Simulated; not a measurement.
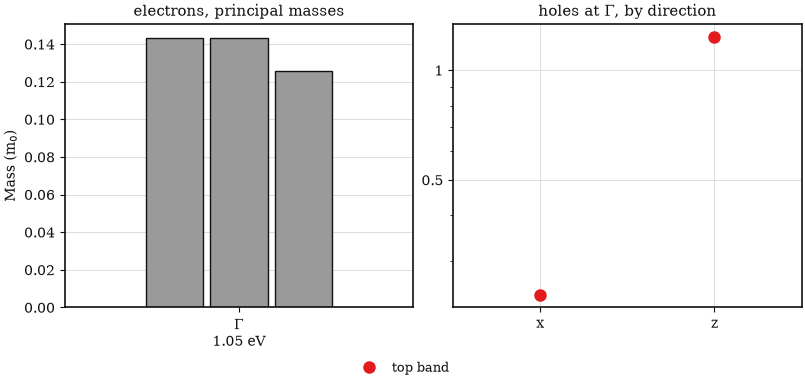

Effective masses at the band extrema of wurtzite CuI, space group P6_3mc, 4 atoms in the cell, in a cell relaxed beforehand (a = 4.188 Å, c = 6.895 Å (hexagonal axes)), in units of the free-electron mass, from finite differences of the levels. Left, the three principal masses of each conduction valley, with its energy above the valence top; right, the masses of the band at the valence top. Each mass comes from the mean inverse mass of a pair of spin states, which spin-orbit coupling splits away from the extremum where the crystal has no centre of inversion.

Computed with an electronic-structure code: PBEsol, all-electron LAPW, spin-orbit coupling, no magnetisation, 6×6×4 k mesh.

**What are the masses of the lowest valley?**

It lies at Γ, 1.05 eV above the valence top, with one mass of 0.126 and two of 0.143. Its 1 equivalent valley gives a density-of-states mass N^(2/3) (m1 m2 m3)^(1/3) = 0.137.

**How do the hole masses depend on direction?**

Along x (in the plane) 0.242; along z (along c) 1.23.

Not shown: a further valence band at Γ, 0.062 eV under the top.

LDA, GGA and most meta-GGA functionals understate gaps. The usual form of CuI is zincblende. An understated gap makes light masses too light.

Cost: the run behind this (4 atoms in its input) took 3.7 min (wall time) on one thread of Intel Xeon Platinum 8375C (Ice Lake), with a peak memory of 1 GiB. Command: `dft run input.yaml --threads 1 --pin off --max-ram 3072MiB --backend cpu --events-out ev --progress --plain --runs-dir out`. The host was shared with other jobs. The program was a development build.
